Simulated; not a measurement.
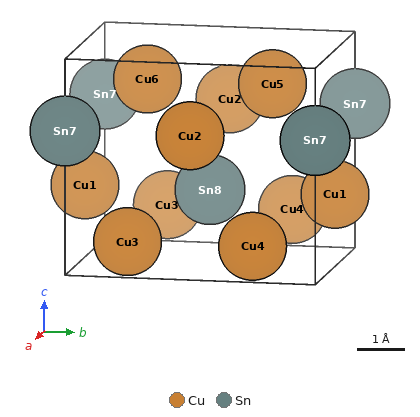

*The starting structure (spheres-only view of the cell of the calculation, seen slightly off an axis; atoms are numbered from 1 in the order of the input).*

Cu₃Sn: geometry relaxation (part 1 of 2)

Cu₃Sn (Pmmn, 8 atoms in the cell), computed with DFT, PBE, plane waves, PAW, no spin polarisation.

The structure derives from an entry of the Crystallography Open Database. Figures and captions count atoms from 1; the log counts them from 0 in places.

**The input**
```yaml
crystal:
  lattice:
    - [4.32, 0.0, 0.0]
    - [0.0, 5.49, 0.0]
    - [0.0, 0.0, 4.74]
  atoms:
    - { symbol: Cu, position: [0.5, 0.0, 0.333] }
    - { symbol: Cu, position: [0.0, 0.5, 0.667] }
    - { symbol: Cu, position: [0.0, 0.25, 0.167] }
    - { symbol: Cu, position: [0.0, 0.75, 0.167] }
    - { symbol: Cu, position: [0.5, 0.75, 0.833] }
    - { symbol: Cu, position: [0.5, 0.25, 0.833] }
    - { symbol: Sn, position: [0.0, 0.0, 0.667] }
    - { symbol: Sn, position: [0.5, 0.5, 0.333] }
basis:
  ecutwfc: 420
kpoints:
  mp_grid: { grid: [4, 4, 4] }
hamiltonian:
  xc: pbe
scf:
  occupations: { method: gaussian, width: 0.1 }
output:
  forces: true
  stress: true
  eigenvalues: true
  write_density: true
  write_potential: true
  elf: true
  volumetric_format: npy
relax:
  adjacent_minimum: "off"
  f_tol: 0.005
  max_steps: 80
  cell: { stress_tol: 0.05 }
```

Run on 1 thread of Arm Neoverse V1, 24 GiB of memory available, shared host.

Command:
```bash
dft run input.yaml --threads 1 --pin off --max-ram 2560MiB --backend cpu --events-out ev --progress --plain --runs-dir out
```

**Output**
```
Engine: dft, aarch64-unknown-linux-gnu
Pseudopotentials: kind: paw
Pseudopotential: Cu, paw, valence charge 19, recommended cutoff 420 eV (normal), Cu.paw
Pseudopotential: Sn, paw, valence charge 14, recommended cutoff 420 eV (normal), Sn.paw
Functional definition: PBE
  parameter kappa = 0.804
  parameter beta = 0.06672455060314922
  exchange = pbe_x(kappa = kappa, mu = beta*pi^2/3)
  correlation = pbe_c(beta = beta)
Crystal: 8 atoms, lattice volume = 112.418 Å³
Basis set: ecut = 420 eV, 2199 PW (Γ), exchange–correlation on 60×80×64 points (8 copies of the dense FFT grid, shifted against one another)
Bands: 86, of which v1, the nominal top of the filled ones, is band 71 counted from 1 (70 counted from 0)
Symmetry: 8 space group operations
Space group: Pmmn (ITA 59), of the structure as read, at distance tolerance 4.8e-5 Å
k-points: 27 of 64
Non-local potential: Cu, projectors of the file, l = 0: 3, l = 1: 2, l = 2: 3, l = 3: 1
Non-local potential: Sn, projectors of the file, l = 0: 2, l = 1: 2, l = 2: 2, l = 3: 2
PAW form: soft (Blöchl's): semilocal exchange-correlation on the pseudo side does not see the compensation charge
PAW one-centre angular grid: Cu, 590 points (default); XC on 64 Gauss nodes
PAW one-centre angular grid: Sn, 590 points (default); XC on 64 Gauss nodes
Initial density: superposition of atomic densities (neutral atoms: chi_scale 0, normalization atom), corrected by the library's trained network
Initial wavefunctions: pseudopotential atomic-orbital guess
Functional: x = pbe(κ = 0.804, μ = 0.2195149727645171), c = pbe(β = 0.06672455060314922)
SCF iter   1: F=—  HF=-51799.246208 eV  |F-HF|=—  |Δ(HF+E_count)|=         —  Δρ=2.08e-3  dr2=3.00e-3  ethr=1.77e-3  ⟨swp⟩=5.3  Hψ=8270  notcnv=0  defer=68
preconditioner: auto → Resta (q_TF=auto, 2.837 Å⁻¹)  ε∞=7.6  [insulator: Δε(μ)=0.181 eV  Ē_g=13.197 eV  σ=0.100 eV  W_gap=0.79  n_scr=38 (ndim 8)  ℏωp=34.0 eV  f_vac=0.000  D(μ)=0.76/eV (n_scr^D=0)  ε∞_Penn≈7.6]
SCF iter   2: F=—  HF=-51799.246765 eV  |F-HF|=—  |Δ(HF+E_count)|=   5.56e-4  Δρ=1.17e-3  dr2=9.39e-4  ethr=2.11e-6  ⟨swp⟩=2.2  Hψ=4339  notcnv=0  defer=81
SCF iter   3: F=—  HF=-51799.246849 eV  |F-HF|=—  |Δ(HF+E_count)|=   8.43e-5  Δρ=5.58e-4  dr2=2.58e-4  ethr=6.61e-7  ⟨swp⟩=2.0  Hψ=3099  notcnv=0  defer=81
SCF iter   4: F=—  HF=-51799.246797 eV  |F-HF|=—  |Δ(HF+E_count)|=   5.23e-5  Δρ=9.91e-5  dr2=8.36e-6  ethr=1.81e-7  ⟨swp⟩=2.0  Hψ=2973  notcnv=0  defer=81
SCF iter   5: F=—  HF=-51799.246841 eV  |F-HF|=—  |Δ(HF+E_count)|=   4.48e-5  Δρ=2.90e-5  dr2=9.50e-7  ethr=5.89e-9  ⟨swp⟩=2.1  Hψ=3286  notcnv=0  defer=81
SCF iter   6: F=—  HF=-51799.246841 eV  |F-HF|=—  |Δ(HF+E_count)|=   2.16e-7  Δρ=1.38e-5  dr2=1.07e-7  ethr=6.69e-10  ⟨swp⟩=2.0  Hψ=3362  notcnv=0  defer=81
SCF iter   7: F=-51799.246841 eV  HF=-51799.246841 eV  |F-HF|=1.17e-8  |Δ(HF+E_count)|=   2.60e-8  Δρ=3.21e-6  dr2=9.86e-9  ethr=7.04e-11  ⟨swp⟩=13.2  Hψ=17115  notcnv=0
SCF 1 converged in 7 iterations: F = -51799.246841 eV  dr2 = 9.86e-9
  greatest PAW one-centre occupation: 1.000 electrons in one spin orbital (limit 2), on the Cu atom at site 1 (counted from 0), in its partial waves of l = 0
relax step   1: F+E_penalty+E_count = -51799.24684124 eV  Δ(F+E_penalty+E_count) = +0.000e0 eV  max|allowed force component| = 5.522e-1 eV/Å  Δτ_max = 0.0000 Å  P = +4.278 GPa  Ω = 112.418 Å³  (7 SCF iters, dr2 threshold 1.00e-7 eV, accepted)
Crystal: 8 atoms, lattice volume = 116.312 Å³
Basis set: ecut = 420 eV, 2275 PW (Γ), exchange–correlation on 60×80×64 points (8 copies of the dense FFT grid, shifted against one another)
Initial density: handed on by an earlier stage of this run
Initial wavefunctions: those handed on with the density
iter 1 solved again at ethr=7.61e-5 eV; its pass at ethr=3.10e-3 eV (dr2=1.08e-1 eV) is discarded
SCF iter   1: F=—  HF=-51799.390520 eV  |F-HF|=—  |Δ(HF+E_count)|=         —  Δρ=1.17e-2  dr2=1.08e-1  ethr=7.61e-5  ⟨swp⟩=2.1  Hψ=9670  notcnv=0
preconditioner: auto → Kerker (q_TF=auto, 2.821 Å⁻¹)  [metal: Δε(μ)=0.131 eV  Ē_g=13.002 eV  σ=0.100 eV  W_gap=0.48  n_scr=38 (ndim 8)  ℏωp=33.4 eV  f_vac=0.000  D(μ)=1.22/eV (n_scr^D=4)]
SCF iter   2: F=—  HF=-51799.370780 eV  |F-HF|=—  |Δ(HF+E_count)|=   1.97e-2  Δρ=3.53e-3  dr2=1.17e-2  ethr=7.59e-5  ⟨swp⟩=2.0  Hψ=3289  notcnv=0
SCF iter   3: F=—  HF=-51799.366404 eV  |F-HF|=—  |Δ(HF+E_count)|=   4.38e-3  Δρ=2.24e-3  dr2=6.02e-3  ethr=8.23e-6  ⟨swp⟩=2.0  Hψ=3079  notcnv=0
SCF iter   4: F=—  HF=-51799.365286 eV  |F-HF|=—  |Δ(HF+E_count)|=   1.12e-3  Δρ=5.54e-4  dr2=4.39e-4  ethr=4.24e-6  ⟨swp⟩=2.1  Hψ=3020  notcnv=0
SCF iter   5: F=—  HF=-51799.365329 eV  |F-HF|=—  |Δ(HF+E_count)|=   4.32e-5  Δρ=1.31e-4  dr2=3.35e-5  ethr=3.09e-7  ⟨swp⟩=2.0  Hψ=3228  notcnv=0
SCF iter   6: F=—  HF=-51799.365335 eV  |F-HF|=—  |Δ(HF+E_count)|=   6.05e-6  Δρ=7.86e-5  dr2=9.04e-6  ethr=2.36e-8  ⟨swp⟩=2.0  Hψ=3252  notcnv=0
SCF iter   7: F=—  HF=-51799.365334 eV  |F-HF|=—  |Δ(HF+E_count)|=   1.42e-6  Δρ=7.36e-5  dr2=4.92e-6  ethr=6.36e-9  ⟨swp⟩=2.8  Hψ=4087  notcnv=0
SCF iter   8: F=-51799.365332 eV  HF=-51799.365333 eV  |F-HF|=5.47e-8  |Δ(HF+E_count)|=   1.14e-6  Δρ=8.56e-6  dr2=8.38e-8  ethr=5.63e-10  ⟨swp⟩=7.4  Hψ=15833  notcnv=0
SCF 2 converged in 8 iterations: F = -51799.365332 eV  dr2 = 8.38e-8
relax step   2: F+E_penalty+E_count = -51799.36533248 eV  Δ(F+E_penalty+E_count) = -1.185e-1 eV  max|allowed force component| = 2.988e-1 eV/Å  Δτ_max = 0.0506 Å  P = +0.019 GPa  Ω = 116.312 Å³  energy of the carried Pulay correction = -2.744e-3 eV  (8 SCF iters, dr2 threshold 8.00e-7 eV, accepted)
Crystal: 8 atoms, lattice volume = 116.510 Å³
Basis set: ecut = 420 eV, 2273 PW (Γ), exchange–correlation on 60×80×64 points (8 copies of the dense FFT grid, shifted against one another)
iter 1 solved again at ethr=1.40e-5 eV; its pass at ethr=3.10e-3 eV (dr2=1.99e-2 eV) is discarded
SCF iter   1: F=—  HF=-51799.418973 eV  |F-HF|=—  |Δ(HF+E_count)|=         —  Δρ=6.27e-3  dr2=1.98e-2  ethr=1.40e-5  ⟨swp⟩=1.9  Hψ=10173  notcnv=0
preconditioner: auto → Resta (q_TF=auto, 2.820 Å⁻¹)  ε∞=7.7  [insulator: Δε(μ)=0.107 eV  Ē_g=12.929 eV  σ=0.100 eV  W_gap=0.53  n_scr=38 (ndim 8)  ℏωp=33.4 eV  f_vac=0.000  D(μ)=1.65/eV (n_scr^D=6)  ε∞_Penn≈7.7]
SCF iter   2: F=—  HF=-51799.411990 eV  |F-HF|=—  |Δ(HF+E_count)|=   6.98e-3  Δρ=3.44e-3  dr2=6.77e-3  ethr=1.39e-5  ⟨swp⟩=1.0  Hψ=2322  notcnv=0
SCF iter   3: F=—  HF=-51799.409111 eV  |F-HF|=—  |Δ(HF+E_count)|=   2.88e-3  Δρ=4.92e-4  dr2=2.82e-4  ethr=4.77e-6  ⟨swp⟩=2.0  Hψ=3739  notcnv=0
SCF iter   4: F=—  HF=-51799.409029 eV  |F-HF|=—  |Δ(HF+E_count)|=   8.18e-5  Δρ=3.01e-4  dr2=8.65e-5  ethr=1.99e-7  ⟨swp⟩=2.0  Hψ=3748  notcnv=0
SCF iter   5: F=—  HF=-51799.409010 eV  |F-HF|=—  |Δ(HF+E_count)|=   1.91e-5  Δρ=3.81e-5  dr2=1.97e-6  ethr=6.09e-8  ⟨swp⟩=2.0  Hψ=3170  notcnv=0
SCF iter   6: F=-51799.409009 eV  HF=-51799.409010 eV  |F-HF|=8.62e-8  |Δ(HF+E_count)|=   2.40e-7  Δρ=1.08e-5  dr2=9.25e-8  ethr=5.63e-10  ⟨swp⟩=9.8  Hψ=17041  notcnv=0
SCF 3 converged in 6 iterations: F = -51799.409009 eV  dr2 = 9.25e-8
  Residual-converged pass: ⟨swp⟩=1.0  Hψ=2430  notcnv=0  max |occ|·‖R‖ = 7.0e-9 eV (tolerance 1.0e-8 eV)  dr2=9.25e-8  dr2_onsite=4.91e-8  max |Δocc| = 1.1e-10
relax step   3: F+E_penalty+E_count = -51799.40900945 eV  Δ(F+E_penalty+E_count) = -4.368e-2 eV  max|allowed force component| = 1.172e-1 eV/Å  Δτ_max = 0.0640 Å  P = -0.017 GPa  Ω = 116.510 Å³  energy of the carried Pulay correction = -2.881e-3 eV  (6 SCF iters, dr2 threshold 8.00e-7 eV, accepted)
Crystal: 8 atoms, lattice volume = 117.377 Å³
Basis set: ecut = 420 eV, 2285 PW (Γ), exchange–correlation on 60×80×64 points (8 copies of the dense FFT grid, shifted against one another)
iter 1 solved again at ethr=2.39e-5 eV; its pass at ethr=3.10e-3 eV (dr2=3.39e-2 eV) is discarded
SCF iter   1: F=—  HF=-51799.440605 eV  |F-HF|=—  |Δ(HF+E_count)|=         —  Δρ=7.69e-3  dr2=3.42e-2  ethr=2.39e-5  ⟨swp⟩=2.1  Hψ=11928  notcnv=0
preconditioner: auto → Kerker (q_TF=auto, 2.816 Å⁻¹)  [metal: Δε(μ)=0.068 eV  Ē_g=12.881 eV  σ=0.100 eV  W_gap=0.36  n_scr=42 (ndim 8)  ℏωp=33.2 eV  f_vac=0.000  D(μ)=2.11/eV (n_scr^D=10)]
SCF iter   2: F=—  HF=-51799.430710 eV  |F-HF|=—  |Δ(HF+E_count)|=   9.89e-3  Δρ=4.28e-3  dr2=1.17e-2  ethr=2.39e-5  ⟨swp⟩=1.0  Hψ=2322  notcnv=0
SCF iter   3: F=—  HF=-51799.426526 eV  |F-HF|=—  |Δ(HF+E_count)|=   4.18e-3  Δρ=1.25e-3  dr2=1.71e-3  ethr=8.27e-6  ⟨swp⟩=2.0  Hψ=3763  notcnv=0
SCF iter   4: F=—  HF=-51799.426228 eV  |F-HF|=—  |Δ(HF+E_count)|=   2.98e-4  Δρ=4.72e-4  dr2=3.38e-4  ethr=1.20e-6  ⟨swp⟩=2.0  Hψ=3173  notcnv=0
SCF iter   5: F=—  HF=-51799.426139 eV  |F-HF|=—  |Δ(HF+E_count)|=   8.96e-5  Δρ=1.57e-4  dr2=3.65e-5  ethr=2.38e-7  ⟨swp⟩=2.3  Hψ=3388  notcnv=0
SCF iter   6: F=—  HF=-51799.426132 eV  |F-HF|=—  |Δ(HF+E_count)|=   6.73e-6  Δρ=5.08e-5  dr2=4.04e-6  ethr=2.57e-8  ⟨swp⟩=2.3  Hψ=3307  notcnv=0
SCF iter   7: F=—  HF=-51799.426131 eV  |F-HF|=—  |Δ(HF+E_count)|=   5.46e-7  Δρ=5.25e-5  dr2=2.13e-6  ethr=5.63e-10  ⟨swp⟩=11.1  Hψ=20928  notcnv=0
SCF iter   8: F=-51799.426131 eV  HF=-51799.426131 eV  |F-HF|=8.78e-8  |Δ(HF+E_count)|=   5.98e-7  Δρ=7.95e-6  dr2=9.91e-8  ethr=5.63e-10  ⟨swp⟩=6.7  Hψ=15881  notcnv=0
SCF 4 converged in 8 iterations: F = -51799.426131 eV  dr2 = 9.91e-8
relax step   4: F+E_penalty+E_count = -51799.42613063 eV  Δ(F+E_penalty+E_count) = -1.712e-2 eV  max|allowed force component| = 3.184e-2 eV/Å  Δτ_max = 0.0705 Å  P = -0.431 GPa  Ω = 117.377 Å³  energy of the carried Pulay correction = -3.479e-3 eV  (8 SCF iters, dr2 threshold 8.00e-7 eV, accepted)
Crystal: 8 atoms, lattice volume = 116.822 Å³
Basis set: ecut = 420 eV, 2269 PW (Γ), exchange–correlation on 60×80×64 points (8 copies of the dense FFT grid, shifted against one another)
iter 1 solved again at ethr=1.49e-6 eV; its pass at ethr=3.10e-3 eV (dr2=2.12e-3 eV) is discarded
SCF iter   1: F=—  HF=-51799.428763 eV  |F-HF|=—  |Δ(HF+E_count)|=         —  Δρ=1.70e-3  dr2=2.08e-3  ethr=1.49e-6  ⟨swp⟩=2.0  Hψ=9389  notcnv=0
preconditioner: auto → Kerker (q_TF=auto, 2.819 Å⁻¹)  [metal: Δε(μ)=0.100 eV  Ē_g=12.899 eV  σ=0.100 eV  W_gap=0.49  n_scr=42 (ndim 8)  ℏωp=33.3 eV  f_vac=0.000  D(μ)=2.11/eV (n_scr^D=10)]
SCF iter   2: F=—  HF=-51799.428365 eV  |F-HF|=—  |Δ(HF+E_count)|=   3.98e-4  Δρ=5.66e-4  dr2=2.47e-4  ethr=1.46e-6  ⟨swp⟩=2.0  Hψ=2994  notcnv=0
SCF iter   3: F=—  HF=-51799.428268 eV  |F-HF|=—  |Δ(HF+E_count)|=   9.72e-5  Δρ=3.42e-4  dr2=1.11e-4  ethr=1.74e-7  ⟨swp⟩=2.0  Hψ=3203  notcnv=0
SCF iter   4: F=—  HF=-51799.428248 eV  |F-HF|=—  |Δ(HF+E_count)|=   2.02e-5  Δρ=8.29e-5  dr2=5.80e-6  ethr=7.81e-8  ⟨swp⟩=2.0  Hψ=2944  notcnv=0
iter 5 did not close the SCF: its close was put off for the readings that it lacked (scf_convergence_deferred on its scf_iter line)
SCF iter   5: F=-51799.428249 eV  HF=-51799.428249 eV  |F-HF|=8.52e-8  |Δ(HF+E_count)|=   9.98e-7  Δρ=1.61e-5  dr2=3.50e-7  ethr=4.09e-9  ⟨swp⟩=2.0  Hψ=3289  notcnv=0
SCF iter   6: F=-51799.428249 eV  HF=-51799.428249 eV  |F-HF|=5.17e-8  |Δ(HF+E_count)|=   1.42e-7  Δρ=5.37e-6  dr2=6.38e-8  ethr=2.46e-10  ⟨swp⟩=6.3  Hψ=15724  notcnv=0
SCF 5 converged in 6 iterations: F = -51799.428249 eV  dr2 = 6.38e-8
relax step   5: F+E_penalty+E_count = -51799.42824906 eV  Δ(F+E_penalty+E_count) = -2.118e-3 eV  max|allowed force component| = 5.912e-3 eV/Å  Δτ_max = 0.0064 Å  P = +0.105 GPa  Ω = 116.822 Å³  energy of the carried Pulay correction = -3.096e-3 eV  (6 SCF iters, dr2 threshold 8.00e-7 eV, accepted)
Crystal: 8 atoms, lattice volume = 116.937 Å³
iter 1 solved again at ethr=5.53e-8 eV; its pass at ethr=3.10e-3 eV (dr2=7.85e-5 eV) is discarded
SCF iter   1: F=—  HF=-51799.428250 eV  |F-HF|=—  |Δ(HF+E_count)|=         —  Δρ=3.14e-4  dr2=7.62e-5  ethr=5.53e-8  ⟨swp⟩=2.0  Hψ=8441  notcnv=0
preconditioner: auto → Kerker (q_TF=auto, 2.818 Å⁻¹)  [metal: Δε(μ)=0.097 eV  Ē_g=12.901 eV  σ=0.100 eV  W_gap=0.47  n_scr=42 (ndim 8)  ℏωp=33.3 eV  f_vac=0.000  D(μ)=2.11/eV (n_scr^D=10)]
SCF iter   2: F=—  HF=-51799.428248 eV  |F-HF|=—  |Δ(HF+E_count)|=   1.71e-6  Δρ=7.43e-5  dr2=5.16e-6  ethr=5.36e-8  ⟨swp⟩=2.0  Hψ=3038  notcnv=0
SCF iter   3: F=—  HF=-51799.428224 eV  |F-HF|=—  |Δ(HF+E_count)|=   2.36e-5  Δρ=4.97e-5  dr2=2.59e-6  ethr=3.64e-9  ⟨swp⟩=2.0  Hψ=3175  notcnv=0
SCF iter   4: F=—  HF=-51799.428224 eV  |F-HF|=—  |Δ(HF+E_count)|=   4.20e-7  Δρ=1.16e-5  dr2=7.99e-8  ethr=1.83e-9  ⟨swp⟩=2.0  Hψ=3083  notcnv=0
iter 5 did not close the SCF: its close was put off for the readings that it lacked (scf_convergence_deferred on its scf_iter line)
SCF iter   5: F=-51799.428224 eV  HF=-51799.428224 eV  |F-HF|=2.98e-9  |Δ(HF+E_count)|=   9.12e-8  Δρ=2.67e-6  dr2=5.36e-9  ethr=5.63e-11  ⟨swp⟩=2.0  Hψ=4234  notcnv=0
SCF iter   6: F=-51799.428224 eV  HF=-51799.428224 eV  |F-HF|=1.16e-9  |Δ(HF+E_count)|=  1.75e-10  Δρ=1.31e-6  dr2=1.30e-9  ethr=3.78e-12  ⟨swp⟩=5.1  Hψ=13761  notcnv=0
SCF 6 converged in 6 iterations: F = -51799.428224 eV  dr2 = 1.30e-9
relax step   6: F+E_penalty+E_count = -51799.42822407 eV  Δ(F+E_penalty+E_count) = +2.499e-5 eV  max|allowed force component| = 1.351e-3 eV/Å  Δτ_max = 0.0010 Å  P = -0.010 GPa  Ω = 116.937 Å³  energy of the carried Pulay correction = -3.176e-3 eV  (6 SCF iters, dr2 threshold 5.08e-8 eV, accepted)
Basis set: ecut = 420 eV, 2269 PW (Γ), exchange–correlation on 60×80×72 points (8 copies of the dense FFT grid, shifted against one another)
Initial wavefunctions: pseudopotential atomic-orbital guess (no wavefunctions were taken with the density)
iter 1 solved again at ethr=3.71e-8 eV; its pass at ethr=3.10e-3 eV (dr2=5.27e-5 eV) is discarded
SCF iter   1: F=—  HF=-51799.428014 eV  |F-HF|=—  |Δ(HF+E_count)|=         —  Δρ=8.76e-4  dr2=1.99e-5  ethr=3.71e-8  ⟨swp⟩=3.6  Hψ=15174  notcnv=0
preconditioner: auto → Kerker (q_TF=auto, 2.818 Å⁻¹)  [metal: Δε(μ)=0.097 eV  Ē_g=12.899 eV  σ=0.100 eV  W_gap=0.48  n_scr=42 (ndim 8)  ℏωp=33.3 eV  f_vac=0.000  D(μ)=2.11/eV (n_scr^D=10)]
SCF iter   2: F=—  HF=-51799.430166 eV  |F-HF|=—  |Δ(HF+E_count)|=   2.15e-3  Δρ=4.46e-4  dr2=5.56e-6  ethr=1.40e-8  ⟨swp⟩=1.0  Hψ=2322  notcnv=0
SCF iter   3: F=—  HF=-51799.430896 eV  |F-HF|=—  |Δ(HF+E_count)|=   7.30e-4  Δρ=2.99e-5  dr2=2.24e-7  ethr=3.91e-9  ⟨swp⟩=2.2  Hψ=2788  notcnv=0
SCF iter   4: F=—  HF=-51799.430897 eV  |F-HF|=—  |Δ(HF+E_count)|=   1.42e-6  Δρ=5.28e-6  dr2=1.92e-8  ethr=1.58e-10  ⟨swp⟩=2.1  Hψ=4073  notcnv=0
SCF iter   5: F=—  HF=-51799.430897 eV  |F-HF|=—  |Δ(HF+E_count)|=   1.68e-8  Δρ=1.33e-6  dr2=7.13e-10  ethr=1.35e-11  ⟨swp⟩=2.0  Hψ=3213  notcnv=0
SCF iter   6: F=—  HF=-51799.430897 eV  |F-HF|=—  |Δ(HF+E_count)|=  8.59e-10  Δρ=4.47e-7  dr2=1.64e-10  ethr=1.00e-12  ⟨swp⟩=6.3  Hψ=11415  notcnv=0
SCF iter   7: F=-51799.430897 eV  HF=-51799.430897 eV  |F-HF|=4.37e-11  |Δ(HF+E_count)|=  2.18e-11  Δρ=2.04e-7  dr2=3.75e-11  ethr=1.00e-12  ⟨swp⟩=6.0  Hψ=10471  notcnv=0
SCF 7 converged in 7 iterations: F = -51799.430897 eV  dr2 = 3.75e-11
relax step   7: F+E_penalty+E_count = -51799.43089730 eV  Δ(F+E_penalty+E_count) = -2.673e-3 eV  max|allowed force component| = 1.352e-3 eV/Å  Δτ_max = 0.0000 Å  P = -0.034 GPa  Ω = 116.937 Å³  stress off target by 4.49e-2 GPa  SCF on the basis re-selected at this cell (its energy is not comparable with the rows above)  (7 SCF iters)
```

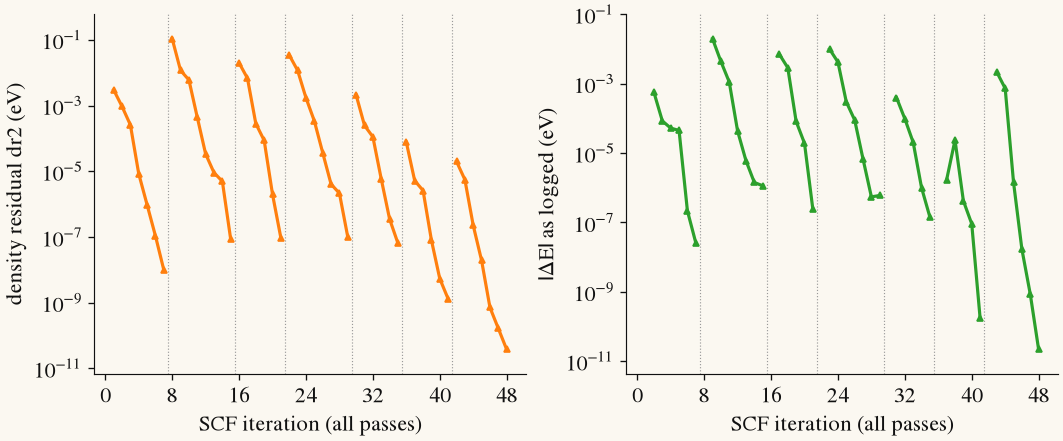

*Convergence of the self-consistent field: density residual dr2 and size of the energy change against the SCF iteration. The dotted lines part the SCF passes of the relaxation: geometry steps, rejected trials and re-solves on a re-selected basis.*

The 7 passes take 6 to 8 iterations each, 48 in all.

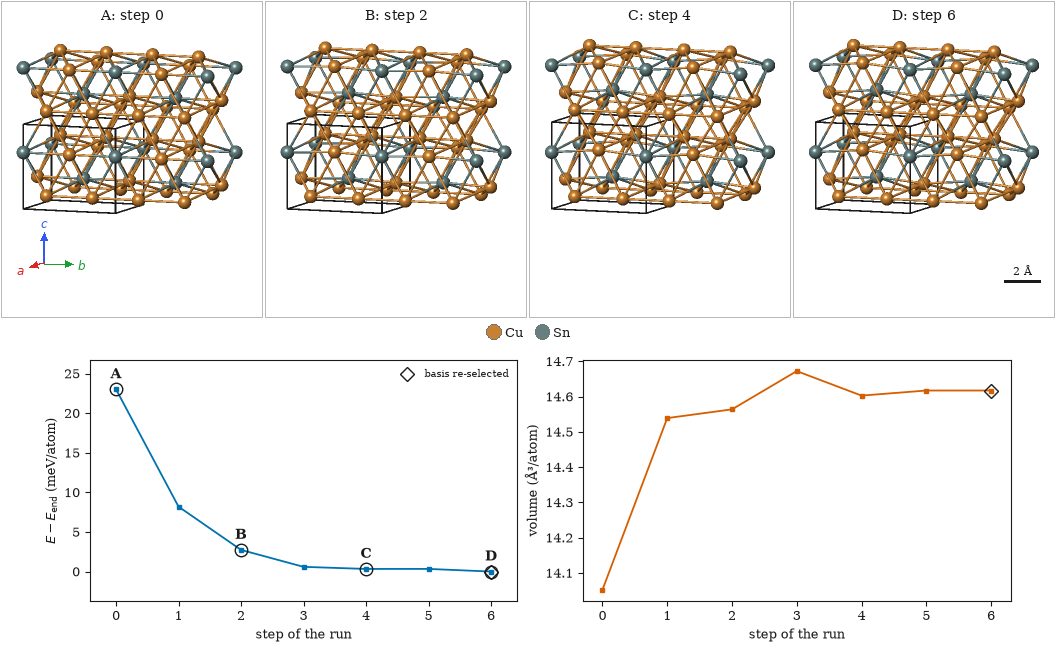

*Frames of the relaxation (ball-and-stick view of the cell of the calculation, repeated 1 × 2 × 2, seen slightly off an axis) above the curves, on which the letters mark them (the first geometry is step 0 here and step 1 in the log).*

Run time: the PBE cell relaxation behind this (8 atoms in its input) needed 3 min on one thread of Arm Neoverse V1. The machine was shared with other jobs. The program was a development build.
